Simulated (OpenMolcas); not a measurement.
**Multiconfigurational calculation for Ni³⁺**

- system: Ni³⁺, among 4 point charges of −1.5 e at 1.93 Å, tetrahedron (Td), whose field is part of the energies.
- method: state-averaged SS-CASPT2, IPEA shift 0.25, imaginary shift 0.1 hartree, closed shells 3s 3p correlated, active space 7 electrons in the shell 3d, basis ANO-RCC-VTZP, DKH2 scalar Hamiltonian, spin-orbit coupling by RASSI with atomic mean-field integrals (OpenMolcas)

## Key numbers

```
                                 quantity                                                                 value
                                  outcome              converged; degenerate states are split by up to 234 cm⁻¹
      energy of the lowest spin-free term                                                   −1522.48416 hartree
    energy of the lowest spin-orbit level                                                   −1522.48802 hartree
                CASPT2 correlation energy                                                       −0.5294 hartree
largest spread among components of a term                                                            233.6 cm⁻¹
                  lowest reference weight                                                                 0.944
                                 hardware  1 thread of Arm Neoverse V1, 24 GiB of memory available, shared host
                                wall time                                                                  12 s
```

## Remarks

The components of ²T1, which symmetry makes degenerate, are split by 234 cm⁻¹ in CASPT2, and those of 5 more by over 50 cm⁻¹. This is an artefact; the levels of such states rest on averages and are uncertain by about as much. Limits: point charges lack covalency, field too small at true ligand charges.

## Input
```
&GATEWAY
Coord
1

Ni 0.0 0.0 0.0
Basis=ANO-RCC-VTZP
Group=NoSym
NoMove
AngMom=0.0 0.0 0.0
AMFI
XField
4 Angstrom 0
1.114286 1.114286 1.114286 -1.500000
1.114286 -1.114286 -1.114286 -1.500000
-1.114286 1.114286 -1.114286 -1.500000
-1.114286 -1.114286 1.114286 -1.500000
&SEWARD
&RASSCF
FileOrb=start.orb
Symmetry=1
Spin=4
nActEl=7 0 0
Inactive=9
Ras2=5
CIRoot=10 10 1
SDav=10
CIMx=300
Iter=120 100
PrWF=0.3
OrbListing=Nothing
MaxOrb=0
>>> COPY $Project.JobIph JOB001
&RASSCF
FileOrb=start.orb
Symmetry=1
Spin=2
nActEl=7 0 0
Inactive=9
Ras2=5
CIRoot=40 40 1
SDav=40
CIMx=300
Iter=120 100
PrWF=0.3
OrbListing=Nothing
MaxOrb=0
>>> COPY $Project.JobIph JOB002
&RASSI
NrOfJobIphs=2 10 40
1 2 3 4 5 6 7 8 9 10
1 2 3 4 5 6 7 8 9 10 11 12 13 14 15 16 17 18 19 20 21 22 23 24 25 26 27
28 29 30 31 32 33 34 35 36 37 38 39 40
IphNames
JOB001
JOB002
EJob
SpinOrbit
DIPRint=1.0
SOCoupling=1000.0
Subsets=2
Property=9
'ANGMOM' 1 'ANGMOM' 2 'ANGMOM' 3 'MLTPL  1' 1 'MLTPL  1' 2 'MLTPL  1' 3
'AMFI' 1 'AMFI' 2 'AMFI' 3
SOProperty=3
'ANGMOM' 1 'ANGMOM' 2 'ANGMOM' 3
>>> COPY JOB001 $Project.JobIph
&CASPT2
Multistate=10 1 2 3 4 5 6 7 8 9 10
NoMult
Frozen=5
IPEA=0.25
Imaginary=0.1
MaxIter=60
WThr=0.0 0.3 0.05
PrWF=0.5
NoMix
>>> COPY JOB002 $Project.JobIph
&CASPT2
Multistate=40 1 2 3 4 5 6 7 8 9 10 11 12 13 14 15 16 17 18 19 20 21 22
23 24 25 26 27 28 29 30 31 32 33 34 35 36 37 38 39 40
NoMult
Frozen=5
IPEA=0.25
Imaginary=0.1
MaxIter=60
WThr=0.0 0.3 0.05
PrWF=0.5
NoMix
```

The file start.orb holds starting orbitals from an earlier step. A driver script formed the levels outside the program, from RASSI's spin-orbit matrix and the CASPT2 energies (for multi-state variants, the effective Hamiltonian), averaged over the components of each term or state. The log and the time are those of the CASPT2 step.

Command:
```bash
OMP_NUM_THREADS=1 MOLCAS_MEM=1689 MOLCAS_PROJECT=a pymolcas a.inp > a.log  # once for each step of the input, in one work folder
```

## The program's output (extracts)
```
--- CASPT2 ---
Orbital specifications:
      -----------------------

      Symmetry species                           1
                                                 a
      Frozen orbitals                            5
      Inactive orbitals                          4
      Active orbitals                            5
      Secondary orbitals                        45
      Deleted orbitals                           0
      Number of basis functions                 59
Type of calculation                        SS-CASPT2
      Fock operator                              state-specific
      IPEA shift                                 0.25
      Real shift                                 0.00
      Imaginary shift                            0.10
      The input orbitals will be transformed to quasi-canonical
Reference energy:       -1521.9547945572
      E2 (Non-variational):      -0.5293023415
      Shift correction:          -0.0000658825
      E2 (Variational):          -0.5293682240
      Total energy:           -1522.4841627812
      Residual norm:              0.0000004049
      Reference weight:           0.95200
      Contributions to the CASPT2 correlation energy
      Active & Virtual Only:         -0.1852708904
      One Inactive Excited:          -0.2537772377
      Two Inactive Excited:          -0.0902542134
Reference energy:       -1521.9509223458
      E2 (Non-variational):      -0.5312218938
      Shift correction:          -0.0000678203
      E2 (Variational):          -0.5312897142
      Total energy:           -1522.4822120599
      Residual norm:              0.0000003420
      Reference weight:           0.95145
      Contributions to the CASPT2 correlation energy
      Active & Virtual Only:         -0.1864324922
      One Inactive Excited:          -0.2542866149
      Two Inactive Excited:          -0.0905027868
::    CASPT2 Root  1     Total energy:  -1522.48416278
::    CASPT2 Root  2     Total energy:  -1522.48221206
::    CASPT2 Root  3     Total energy:  -1522.48192229
::    CASPT2 Root  4     Total energy:  -1522.48198363
::    CASPT2 Root  5     Total energy:  -1522.47703132
::    CASPT2 Root  6     Total energy:  -1522.47783638
::    CASPT2 Root  7     Total energy:  -1522.47778658
::    CASPT2 Root  8     Total energy:  -1522.40086545
::    CASPT2 Root  9     Total energy:  -1522.40096551
::    CASPT2 Root 10     Total energy:  -1522.40094422
--- CASPT2 ---
Orbital specifications:
      -----------------------

      Symmetry species                           1
                                                 a
      Frozen orbitals                            5
      Inactive orbitals                          4
      Active orbitals                            5
      Secondary orbitals                        45
      Deleted orbitals                           0
      Number of basis functions                 59
Type of calculation                        SS-CASPT2
      Fock operator                              state-specific
      IPEA shift                                 0.25
      Real shift                                 0.00
      Imaginary shift                            0.10
      The input orbitals will be transformed to quasi-canonical
Reference energy:       -1521.8517309282
      E2 (Non-variational):      -0.5430418664
      Shift correction:          -0.0000684867
      E2 (Variational):          -0.5431103531
      Total energy:           -1522.3948412813
      Residual norm:              0.0000001378
      Reference weight:           0.94988
      Contributions to the CASPT2 correlation energy
      Active & Virtual Only:         -0.1922392913
      One Inactive Excited:          -0.2585898704
      Two Inactive Excited:          -0.0922127047
Reference energy:       -1521.8517309282
      E2 (Non-variational):      -0.5432264911
      Shift correction:          -0.0000687095
      E2 (Variational):          -0.5432952006
      Total energy:           -1522.3950261288
      Residual norm:              0.0000001378
      Reference weight:           0.94982
      Contributions to the CASPT2 correlation energy
      Active & Virtual Only:         -0.1922822896
      One Inactive Excited:          -0.2587385758
      Two Inactive Excited:          -0.0922056257
::    CASPT2 Root  1     Total energy:  -1522.39484128
::    CASPT2 Root  2     Total energy:  -1522.39502613
::    CASPT2 Root  3     Total energy:  -1522.39539706
::    CASPT2 Root  4     Total energy:  -1522.39482939
::    CASPT2 Root  5     Total energy:  -1522.39476515
::    CASPT2 Root  6     Total energy:  -1522.39472635
::    CASPT2 Root  7     Total energy:  -1522.39379892
::    CASPT2 Root  8     Total energy:  -1522.39379799
::    CASPT2 Root  9     Total energy:  -1522.39379116
::    CASPT2 Root 10     Total energy:  -1522.36892270
::    CASPT2 Root 11     Total energy:  -1522.36909169
::    CASPT2 Root 12     Total energy:  -1522.36910466
::    CASPT2 Root 13     Total energy:  -1522.36333438
::    CASPT2 Root 14     Total energy:  -1522.36328373
::    CASPT2 Root 15     Total energy:  -1522.36324889
::    CASPT2 Root 16     Total energy:  -1522.36107171
::    CASPT2 Root 17     Total energy:  -1522.36109062
::    CASPT2 Root 18     Total energy:  -1522.36414436
::    CASPT2 Root 19     Total energy:  -1522.36433915
::    CASPT2 Root 20     Total energy:  -1522.36467530
::    CASPT2 Root 21     Total energy:  -1522.36503220
::    CASPT2 Root 22     Total energy:  -1522.36499570
::    CASPT2 Root 23     Total energy:  -1522.36605984
::    CASPT2 Root 24     Total energy:  -1522.36028520
::    CASPT2 Root 25     Total energy:  -1522.36020847
::    CASPT2 Root 26     Total energy:  -1522.36019384
::    CASPT2 Root 27     Total energy:  -1522.35858428
::    CASPT2 Root 28     Total energy:  -1522.35899217
::    CASPT2 Root 29     Total energy:  -1522.28667452
::    CASPT2 Root 30     Total energy:  -1522.28574144
```

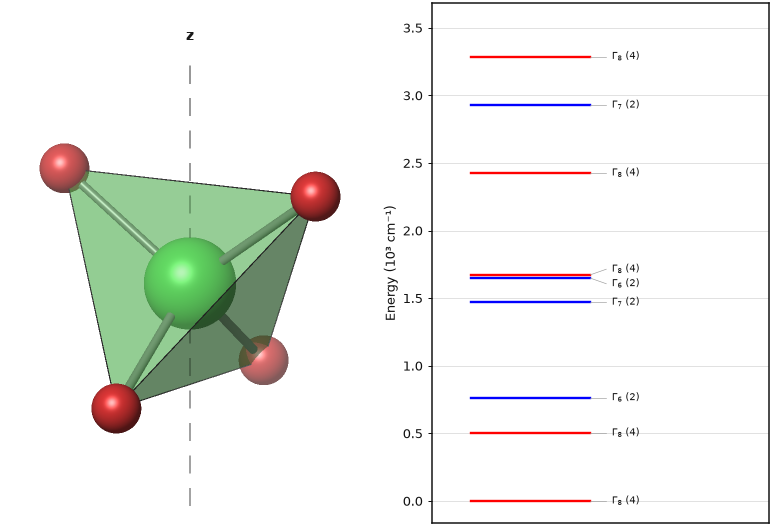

Figure 1. Ni³⁺ (3d⁷) among 4 point charges of −1.5 e at 1.93 Å, arranged as: tetrahedron (Td), with its levels. Labels give the representation in O, Td, D4 or D3 as the site allows (double group for half-integer spin) where it could be assigned and, in brackets, the degeneracy; spin-free states, where drawn, share the zero of the spin-orbit levels. The ground level is Γ₈, 4-fold degenerate, 100 % from states of spin multiplicity 4. The next level lies at 503 cm⁻¹ (Γ₈).
